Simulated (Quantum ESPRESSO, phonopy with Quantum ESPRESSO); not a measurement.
# Grüneisen parameters and expansion of Be2C (Fm-3m), part 7 of 8

Aim: how the vibrations of Be2C shift with volume, and the expansion that follows.

What experiment has found for this phase:
- heat capacity C_P per formula unit 43.3 J/mol/K near room temperature (given in “High-Throughput Prediction of Finite-Temperature Properties using the Quasi-Harmonic Approximation”, 2016, arXiv:1603.06924)

Quantum ESPRESSO 7.5; DFT LDA, scalar-relativistic, plane waves, GBRV ultrasoft pseudopotentials.

So far. Step 16 (Phonons, V/V0 0.985): No mode is imaginary beyond numerical noise along the path. The highest zone-centre mode (no LO–TO term) moved by +1.8 % for a volume change of -1.5 %. Step 16 (Phonons, V/V0 0.985): The time given is that of the 2 pw.x runs on displaced cells behind this step.

The database entry behind the starting cell differs from later determinations by our own check (0.1 to 0.3 % short, probably kX units), so it need not match the best structure at ambient conditions.

**17. Self-consistent run, V/V0 1.03**

A tight ground state at this cell gives the energy of this member; its pressure is the stress at this cutoff, which can carry an offset from the finite basis.

This step: DFT LDA, scalar-relativistic, plane waves, GBRV ultrasoft pseudopotentials (Quantum ESPRESSO 7.5).

System of this step: Be2C. Symmetry: Fm-3m, No. 225, cubic system. The conventional cell has a = 4.312 Å, b = 4.312 Å, c = 4.312 Å, α = 90.00°, β = 90.00°, γ = 90.00°. Nearest to Be lie 4 C at 1.87 Å. Nearest to C lie 8 Be at 1.87 Å. Farther neighbours are not listed.

Input file scf.in:

```
&CONTROL
  calculation = 'scf'
  prefix      = 'x'
  outdir      = './tmp'
  pseudo_dir  = './pseudo'
  tprnfor     = .true.
  tstress     = .true.
/
&SYSTEM
  ibrav       = 0
  nat         = 3
  ntyp        = 2
  ecutwfc     = 45.0
  ecutrho     = 270.0
  occupations = 'fixed'
  nbnd        = 8
/
&ELECTRONS
  conv_thr         = 1.0d-12
  mixing_beta      = 0.7
  electron_maxstep = 100
/
ATOMIC_SPECIES
 Be      9.0122  Be.upf
 C      12.0110  C.upf
CELL_PARAMETERS angstrom
     0.000000000    2.155878388    2.155878388
     2.155878388    0.000000000    2.155878388
     2.155878388    2.155878388    0.000000000
ATOMIC_POSITIONS crystal
 Be     0.250000000   0.250000000   0.250000000
 Be     0.750000000   0.750000000   0.750000000
 C      0.000000000   0.000000000   0.000000000
K_POINTS automatic
 12 12 12 0 0 0
```

Command:

```bash
$ OMP_NUM_THREADS=1 mpirun -n 4 pw.x -nk 4 -in scf.in > scf.out
```

Output:

```text
[banner, memory and clock lines left out]
Program PWSCF v.7.5

     Message from routine setup:
     using ibrav=0 with symmetry is DISCOURAGED, use correct ibrav instead

     G-vector sticks info

     bravais-lattice index     =            0
     lattice parameter (alat)  =       5.7615  a.u.
     unit-cell volume          =     135.2382 (a.u.)^3
     number of atoms/cell      =            3
     number of atomic types    =            2
     number of electrons       =        12.00
[...]
atom    3 type  2   force =    -0.00000000    0.00000000    0.00000000

     Total force =     0.000000     Total SCF correction =     0.000000

     Computing stress (Cartesian axis) and pressure

          total   stress  (Ry/bohr**3)                   (kbar)     P=      -61.32
  -0.00041685   0.00000000   0.00000000          -61.32        0.00        0.00
   0.00000000  -0.00041685   0.00000000            0.00      -61.32        0.00
   0.00000000   0.00000000  -0.00041685            0.00        0.00      -61.32

     XML data file, charge density, pseudopotentials, collected wavefunctions
[key lines of the parts left out:]
!    total energy              =     -67.58235647 Ry
convergence has been achieved in  15 iterations
```

The job ended after 5.5 s (4 MPI ranks of Arm Neoverse N1, shared host).

The run ends at a pressure of -6.13 GPa.

**18. Born charges and dielectric tensor**

In a polar crystal the Born charges and ε∞ give the long-range dipole term that a finite supercell misses. They are those of this k-mesh and were not tested on a denser one; where the gap is small they converge slowly, and the LO modes with them.

Input file ph.in:

```
phonons
&INPUTPH
  prefix = 'x'
  outdir = './tmp'
  fildyn = 'x.dyn'
  tr2_ph = 1.0d-18
  epsil  = .true.
/
0.000000000 0.000000000 0.000000000
```

scf.in is that of step 17.

Command:

```bash
$ OMP_NUM_THREADS=1 mpirun -n 4 ph.x -nk 4 -in ph.in > ph.out
```

Output:

```text
[banner, memory and clock lines left out]
Program PHONON v.7.5

     ./tmp/x.save/

     IMPORTANT: XC functional enforced from input :
     Exchange-correlation= PZ
                           (   1   1   0   0   0   0   0)
     Any further DFT definition will be discarded
     Please, verify this is what you really want

     G-vector sticks info

     Reading collected, re-writing distributed wavefunctions in ./tmp/

     Number and degeneracy of irreps per q-point
       N         xq(1)         xq(2)         xq(3)   N irreps
[...]
freq (    1) =      -0.504216 [THz] =     -16.818829 [cm-1]
     freq (    2) =      -0.504216 [THz] =     -16.818829 [cm-1]
     freq (    3) =      -0.504216 [THz] =     -16.818829 [cm-1]
[...]
freq (    8) =      20.908925 [THz] =     697.446670 [cm-1]
     freq (    9) =      20.908925 [THz] =     697.446670 [cm-1]
 **************************************************************************

     Mode symmetry, O_h (m-3m)  point group:

     freq (   1-   3) =        -16.8  [cm-1]   --> T_1u G_15  G_4- I
     freq (   4-   6) =        640.5  [cm-1]   --> T_1u G_15  G_4- I
     freq (   7-   9) =        697.4  [cm-1]   --> T_2g G_25' G_5+ R
```

Run time: 92 s. Hardware: 4 MPI ranks.

The Born charges sum to zero within 0.030 e; the rest is removed before use. Acoustic frequencies in this log differ from zero by the error of the sum rule, which ph.x does not impose.

**19. Forces on a displaced cell**

One atom (for the harmonic constants) or a pair of atoms (for the cubic ones) is moved by a few hundredths of an ångström; the forces on all atoms give a column of force constants. The threshold is tight because the forces are small.

System of this step: Be2C. Symmetry: Cm, No. 8, monoclinic system. Conventional cell: a = 10.562 Å, b = 6.098 Å, c = 6.098 Å, α = 90.00°, β = 125.26°, γ = 90.00°. Nearest to Be lie 4 C at 1.85 to 1.88 Å. Be has 4 C at 1.87 Å nearest. Nearest to Be lie 4 C at 1.87 Å. Nearest to Be lie 4 C at 1.87 Å. Farther neighbours are not listed.

Input file disp-00001.in:

```
&CONTROL
  calculation = 'scf'
  prefix      = 'x'
  outdir      = './tmp'
  pseudo_dir  = './pseudo'
  tprnfor     = .true.
  disk_io     = 'none'
/
&SYSTEM
  ibrav       = 0
  nat         = 24
  ntyp        = 2
  ecutwfc     = 45.0
  ecutrho     = 270.0
  occupations = 'fixed'
  nbnd        = 50
/
&ELECTRONS
  conv_thr         = 1.0d-11
  mixing_beta      = 0.7
  electron_maxstep = 100
/
ATOMIC_SPECIES
 Be      9.0122  Be.upf
 C      12.0110  C.upf
CELL_PARAMETERS angstrom
     0.000000000    4.311756776    4.311756776
     4.311756776    0.000000000    4.311756776
     4.311756776    4.311756776    0.000000000
ATOMIC_POSITIONS crystal
 Be     0.128279901   0.125000000   0.125000000
 Be     0.625000000   0.125000000   0.125000000
 Be     0.125000000   0.625000000   0.125000000
 Be     0.625000000   0.625000000   0.125000000
 Be     0.125000000   0.125000000   0.625000000
 Be     0.625000000   0.125000000   0.625000000
 Be     0.125000000   0.625000000   0.625000000
 Be     0.625000000   0.625000000   0.625000000
 Be     0.375000000   0.375000000   0.375000000
 Be     0.875000000   0.375000000   0.375000000
 Be     0.375000000   0.875000000   0.375000000
 Be     0.875000000   0.875000000   0.375000000
 Be     0.375000000   0.375000000   0.875000000
 Be     0.875000000   0.375000000   0.875000000
 Be     0.375000000   0.875000000   0.875000000
 Be     0.875000000   0.875000000   0.875000000
 C      0.000000000   0.000000000   0.000000000
 C      0.500000000   0.000000000   0.000000000
 C      0.000000000   0.500000000   0.000000000
 C      0.500000000   0.500000000   0.000000000
 C      0.000000000   0.000000000   0.500000000
 C      0.500000000   0.000000000   0.500000000
 C      0.000000000   0.500000000   0.500000000
 C      0.500000000   0.500000000   0.500000000
K_POINTS automatic
 4 4 4 0 0 0
```

Command:

```bash
$ OMP_NUM_THREADS=1 mpirun -n 2 pw.x -nk 2 -in disp-00001.in > disp-00001.out
```

Output:

```text
[banner, memory and clock lines left out]
Program PWSCF v.7.5

     Message from routine setup:
     using ibrav=0 with symmetry is DISCOURAGED, use correct ibrav instead

     G-vector sticks info

     bravais-lattice index     =            0
     lattice parameter (alat)  =      11.5231  a.u.
     unit-cell volume          =    1081.9056 (a.u.)^3
     number of atoms/cell      =           24
     number of atomic types    =            2
     number of electrons       =        96.00
[...]
atom    1 type  1   force =     0.00018066   -0.00715813   -0.00715813
     atom    2 type  1   force =    -0.00000088    0.00106144    0.00106144
     atom    3 type  1   force =     0.00055967   -0.00045777    0.00049723
[...]
atom   23 type  2   force =    -0.00002221   -0.00002770   -0.00002770
     atom   24 type  2   force =     0.00002357   -0.00002824   -0.00002824

     Total force =     0.011530     Total SCF correction =     0.000002
     Message from routine punch:
     Nothing written, as per user request (disk_io='none')
[key lines of the parts left out:]
!    total energy              =    -540.65840504 Ry
convergence has been achieved in  13 iterations
```

Elapsed: 4.3 min, on 2 MPI ranks; 8.5 min of CPU time.

**20. Lattice dynamics at this volume, V/V0 1.03**

This step: DFT LDA, scalar-relativistic, plane waves, GBRV ultrasoft pseudopotentials (phonopy with Quantum ESPRESSO 4.10.0 / 7.5).

Run time: 4.3 min. Hardware: 4 threads.

No mode is imaginary beyond numerical noise along the path. The highest zone-centre mode (no LO–TO term) moved by -3.5 % for a volume change of +3.0 %.

The time given is that of the 2 pw.x runs on displaced cells behind this step.

**21. Self-consistent run, V/V0 0.97**

A tight ground state at this cell gives the energy of this member; its pressure is the stress at this cutoff, which can carry an offset from the finite basis.

This step: DFT LDA, scalar-relativistic, plane waves, GBRV ultrasoft pseudopotentials (Quantum ESPRESSO 7.5).

System of this step: Be2C. The structure is cubic, space group Fm-3m (No. 225). Conventional cell: a = 4.226 Å, b = 4.226 Å, c = 4.226 Å, α = 90.00°, β = 90.00°, γ = 90.00°. Nearest to Be lie 4 C at 1.83 Å. Nearest to C lie 8 Be at 1.83 Å. Farther neighbours are not listed.

Edit scf.in of step 18 so:

```diff
@@ -26,5 +26,5 @@
 CELL_PARAMETERS angstrom
-     0.000000000    2.155878388    2.155878388
-     2.155878388    0.000000000    2.155878388
-     2.155878388    2.155878388    0.000000000
+     0.000000000    2.113176450    2.113176450
+     2.113176450    0.000000000    2.113176450
+     2.113176450    2.113176450    0.000000000
 ATOMIC_POSITIONS crystal
```

Command:

```bash
$ OMP_NUM_THREADS=1 mpirun -n 4 pw.x -nk 4 -in scf.in > scf.out
```

Output:

```text
[banner, memory and clock lines left out]
Program PWSCF v.7.5

     Message from routine setup:
     using ibrav=0 with symmetry is DISCOURAGED, use correct ibrav instead

     G-vector sticks info

     bravais-lattice index     =            0
     lattice parameter (alat)  =       5.6474  a.u.
     unit-cell volume          =     127.3602 (a.u.)^3
     number of atoms/cell      =            3
     number of atomic types    =            2
     number of electrons       =        12.00
[...]
atom    3 type  2   force =     0.00000000    0.00000000    0.00000000

     Total force =     0.000000     Total SCF correction =     0.000000

     Computing stress (Cartesian axis) and pressure

          total   stress  (Ry/bohr**3)                   (kbar)     P=       68.90
   0.00046840  -0.00000000   0.00000000           68.90       -0.00        0.00
  -0.00000000   0.00046840   0.00000000           -0.00       68.90        0.00
   0.00000000  -0.00000000   0.00046840            0.00       -0.00       68.90

     XML data file, charge density, pseudopotentials, collected wavefunctions
[key lines of the parts left out:]
!    total energy              =     -67.58218518 Ry
convergence has been achieved in  12 iterations
```

It took 4.6 s on 4 MPI ranks; 18 s of CPU time.

The run ends at a pressure of 6.89 GPa.

**22. Zone-centre response**

In a polar crystal the Born charges and ε∞ give the long-range dipole term that a finite supercell misses. They are those of this k-mesh and were not tested on a denser one; where the gap is small they converge slowly, and the LO modes with them.

ph.in is that of step 18.

scf.in is that of step 21.

Command:

```bash
$ OMP_NUM_THREADS=1 mpirun -n 4 ph.x -nk 4 -in ph.in > ph.out
```

Output:

```text
[banner, memory and clock lines left out]
Program PHONON v.7.5

     ./tmp/x.save/

     IMPORTANT: XC functional enforced from input :
     Exchange-correlation= PZ
                           (   1   1   0   0   0   0   0)
     Any further DFT definition will be discarded
     Please, verify this is what you really want

     G-vector sticks info

     Reading collected, re-writing distributed wavefunctions in ./tmp/

     Number and degeneracy of irreps per q-point
       N         xq(1)         xq(2)         xq(3)   N irreps
[...]
freq (    1) =      -0.889767 [THz] =     -29.679436 [cm-1]
     freq (    2) =      -0.889767 [THz] =     -29.679436 [cm-1]
     freq (    3) =      -0.889767 [THz] =     -29.679436 [cm-1]
[...]
freq (    8) =      22.435277 [THz] =     748.360271 [cm-1]
     freq (    9) =      22.435277 [THz] =     748.360271 [cm-1]
 **************************************************************************

     Mode symmetry, O_h (m-3m)  point group:

     freq (   1-   3) =        -29.7  [cm-1]   --> T_1u G_15  G_4- I
     freq (   4-   6) =        711.3  [cm-1]   --> T_1u G_15  G_4- I
     freq (   7-   9) =        748.4  [cm-1]   --> T_2g G_25' G_5+ R
```

Run time: 83 s. Hardware: 4 MPI ranks; 5.5 min of CPU time.

ε∞:

```
6.79 0.00 0.00
0.00 6.79 0.00
0.00 0.00 6.79
```

The Born charges sum to zero within 0.030 e; the rest is removed before use. Acoustic frequencies in this log differ from zero by the error of the sum rule, which ph.x does not impose.

**23. Forces on a displaced cell**

One atom (for the harmonic constants) or a pair of atoms (for the cubic ones) is moved by a few hundredths of an ångström; the forces on all atoms give a column of force constants. The threshold is tight because the forces are small.

System of this step: Be2C. Symmetry: Cm, No. 8, monoclinic system. Conventional cell: a = 10.352 Å, b = 5.977 Å, c = 5.977 Å, α = 90.00°, β = 125.26°, γ = 90.00°. Nearest to Be lie 4 C at 1.81 to 1.85 Å. Nearest to Be lie 4 C at 1.83 Å. Be has 4 C at 1.83 Å nearest. Farther neighbours are not listed.

Edit disp-00001.in of step 19 so:

```diff
@@ -26,7 +26,7 @@
 CELL_PARAMETERS angstrom
-     0.000000000    4.311756776    4.311756776
-     4.311756776    0.000000000    4.311756776
-     4.311756776    4.311756776    0.000000000
+     0.000000000    4.226352899    4.226352899
+     4.226352899    0.000000000    4.226352899
+     4.226352899    4.226352899    0.000000000
 ATOMIC_POSITIONS crystal
- Be     0.128279901   0.125000000   0.125000000
+ Be     0.128346180   0.125000000   0.125000000
  Be     0.625000000   0.125000000   0.125000000
```

Command:

```bash
$ OMP_NUM_THREADS=1 mpirun -n 2 pw.x -nk 2 -in disp-00001.in > disp-00001.out
```

Output:

```text
[banner, memory and clock lines left out]
Program PWSCF v.7.5

     Message from routine setup:
     using ibrav=0 with symmetry is DISCOURAGED, use correct ibrav instead

     G-vector sticks info

     bravais-lattice index     =            0
     lattice parameter (alat)  =      11.2948  a.u.
     unit-cell volume          =    1018.8820 (a.u.)^3
     number of atoms/cell      =           24
     number of atomic types    =            2
     number of electrons       =        96.00
[...]
atom    1 type  1   force =     0.00022008   -0.00826500   -0.00826500
     atom    2 type  1   force =    -0.00000091    0.00111056    0.00111056
     atom    3 type  1   force =     0.00058777   -0.00046641    0.00051818
[...]
atom   23 type  2   force =    -0.00002370   -0.00003135   -0.00003135
     atom   24 type  2   force =     0.00002537   -0.00003211   -0.00003211

     Total force =     0.013223     Total SCF correction =     0.000001
     Message from routine punch:
     Nothing written, as per user request (disk_io='none')
[key lines of the parts left out:]
!    total energy              =    -540.65701585 Ry
convergence has been achieved in  15 iterations
```

It took 4.6 min on 2 MPI ranks.

**24. Lattice dynamics at this volume, V/V0 0.97**

This step: DFT LDA, scalar-relativistic, plane waves, GBRV ultrasoft pseudopotentials (phonopy with Quantum ESPRESSO 4.10.0 / 7.5).

Run time: 4.6 min. Hardware: 4 threads.

Phonopy, LO-TO term from ph.x's tensors. Phonon branches along the path, in cm⁻¹:

```csv
point,branch 1,branch 2,branch 3,branch 4,branch 5,branch 6,branch 7,branch 8,branch 9
Γ,0,0,0,712,712,750,750,750,997
X,451,451,469,641,641,796,796,829,1001
U,456,490,540,602,720,786,790,793,946
jump to K,456,490,540,602,720,786,790,793,946
Γ,0,0,0,712,712,750,750,750,997
L,439,439,652,652,684,741,741,838,845
W,432,491,618,618,666,762,762,887,905
X,451,451,469,641,641,796,796,829,1001
```

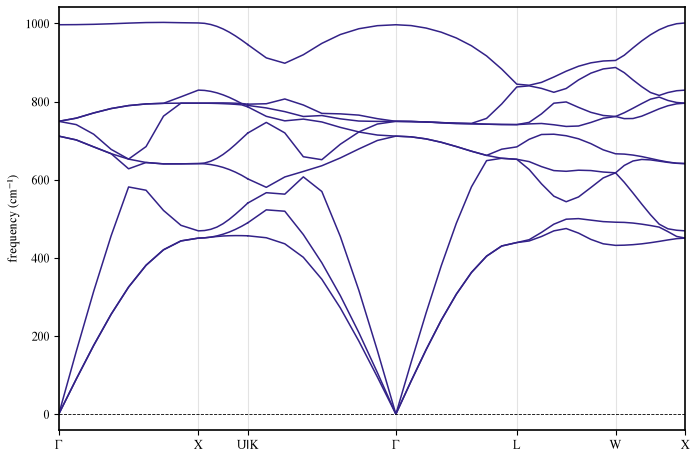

Phonon branches along the path.

No mode is imaginary beyond numerical noise along the path. The highest zone-centre mode (no LO–TO term) moved by +3.6 % for a volume change of -3.0 %.

The time given is that of the 2 pw.x runs on displaced cells behind this step.

**25. Ground state at this cell, V/V0 1.05**

A tight ground state at this cell gives the energy of this member; its pressure is the stress at this cutoff, which can carry an offset from the finite basis.

This step: DFT LDA, scalar-relativistic, plane waves, GBRV ultrasoft pseudopotentials (Quantum ESPRESSO 7.5).

System of this step: Be2C. The structure is cubic, space group Fm-3m (No. 225). Conventional cell: a = 4.339 Å, b = 4.339 Å, c = 4.339 Å, α = 90.00°, β = 90.00°, γ = 90.00°. Be has 4 C at 1.88 Å nearest. Nearest to C lie 8 Be at 1.88 Å. Farther neighbours are not listed.

Edit scf.in of step 22 so:

```diff
@@ -26,5 +26,5 @@
 CELL_PARAMETERS angstrom
-     0.000000000    2.113176450    2.113176450
-     2.113176450    0.000000000    2.113176450
-     2.113176450    2.113176450    0.000000000
+     0.000000000    2.169742939    2.169742939
+     2.169742939    0.000000000    2.169742939
+     2.169742939    2.169742939    0.000000000
 ATOMIC_POSITIONS crystal
```

Command:

```bash
$ OMP_NUM_THREADS=1 mpirun -n 4 pw.x -nk 4 -in scf.in > scf.out
```

Output:

```text
[banner, memory and clock lines left out]
Program PWSCF v.7.5

     Message from routine setup:
     using ibrav=0 with symmetry is DISCOURAGED, use correct ibrav instead

     G-vector sticks info

     bravais-lattice index     =            0
     lattice parameter (alat)  =       5.7986  a.u.
     unit-cell volume          =     137.8642 (a.u.)^3
     number of atoms/cell      =            3
     number of atomic types    =            2
     number of electrons       =        12.00
[...]
atom    3 type  2   force =    -0.00000000    0.00000000    0.00000000

     Total force =     0.000000     Total SCF correction =     0.000000

     Computing stress (Cartesian axis) and pressure

          total   stress  (Ry/bohr**3)                   (kbar)     P=      -97.50
  -0.00066279   0.00000000   0.00000000          -97.50        0.00        0.00
   0.00000000  -0.00066279   0.00000000            0.00      -97.50        0.00
   0.00000000   0.00000000  -0.00066279            0.00        0.00      -97.50

     XML data file, charge density, pseudopotentials, collected wavefunctions
[key lines of the parts left out:]
!    total energy              =     -67.58097311 Ry
convergence has been achieved in  15 iterations
```

Elapsed: 6 s, on 4 MPI ranks.

The run ends at a pressure of -9.75 GPa.

**26. Zone-centre response**

In a polar crystal the Born charges and ε∞ give the long-range dipole term that a finite supercell misses. They are those of this k-mesh and were not tested on a denser one; where the gap is small they converge slowly, and the LO modes with them.

ph.in is that of step 22.

scf.in is that of step 25.

Command:

```bash
$ OMP_NUM_THREADS=1 mpirun -n 4 ph.x -nk 4 -in ph.in > ph.out
```

Output:

```text
[banner, memory and clock lines left out]
Program PHONON v.7.5

     ./tmp/x.save/

     IMPORTANT: XC functional enforced from input :
     Exchange-correlation= PZ
                           (   1   1   0   0   0   0   0)
     Any further DFT definition will be discarded
     Please, verify this is what you really want

     G-vector sticks info

     Reading collected, re-writing distributed wavefunctions in ./tmp/

     Number and degeneracy of irreps per q-point
       N         xq(1)         xq(2)         xq(3)   N irreps
[...]
freq (    1) =      -0.425358 [THz] =     -14.188404 [cm-1]
     freq (    2) =      -0.425358 [THz] =     -14.188404 [cm-1]
     freq (    3) =      -0.425358 [THz] =     -14.188404 [cm-1]
[...]
freq (    8) =      20.431192 [THz] =     681.511212 [cm-1]
     freq (    9) =      20.431192 [THz] =     681.511212 [cm-1]
 **************************************************************************

     Mode symmetry, O_h (m-3m)  point group:

     freq (   1-   3) =        -14.2  [cm-1]   --> T_1u G_15  G_4- I
     freq (   4-   6) =        618.0  [cm-1]   --> T_1u G_15  G_4- I
     freq (   7-   9) =        681.5  [cm-1]   --> T_2g G_25' G_5+ R
```

Wall time 91 s (4 MPI ranks).

ε∞:

```
6.96 0.00 0.00
0.00 6.96 0.00
0.00 0.00 6.96
```

The Born charges sum to zero within 0.029 e; the rest is removed before use. Acoustic frequencies in this log differ from zero by the error of the sum rule, which ph.x does not impose.

(Continued in part 8 of 8.)

[Logs are printed without paths, hosts, clocks, repeated set-up lines and the standing remarks that a program may print on its own settings, such as how far it seeks lower states.]

[Hosts, paths, dates, database ids (printed as entryN), source tags and the programs' standing remarks are cut or masked in the printed files.]

[A step with changed settings may run another functional than the one named; its input shows which.]

[Of the runs on displaced cells, only some may be shown.]
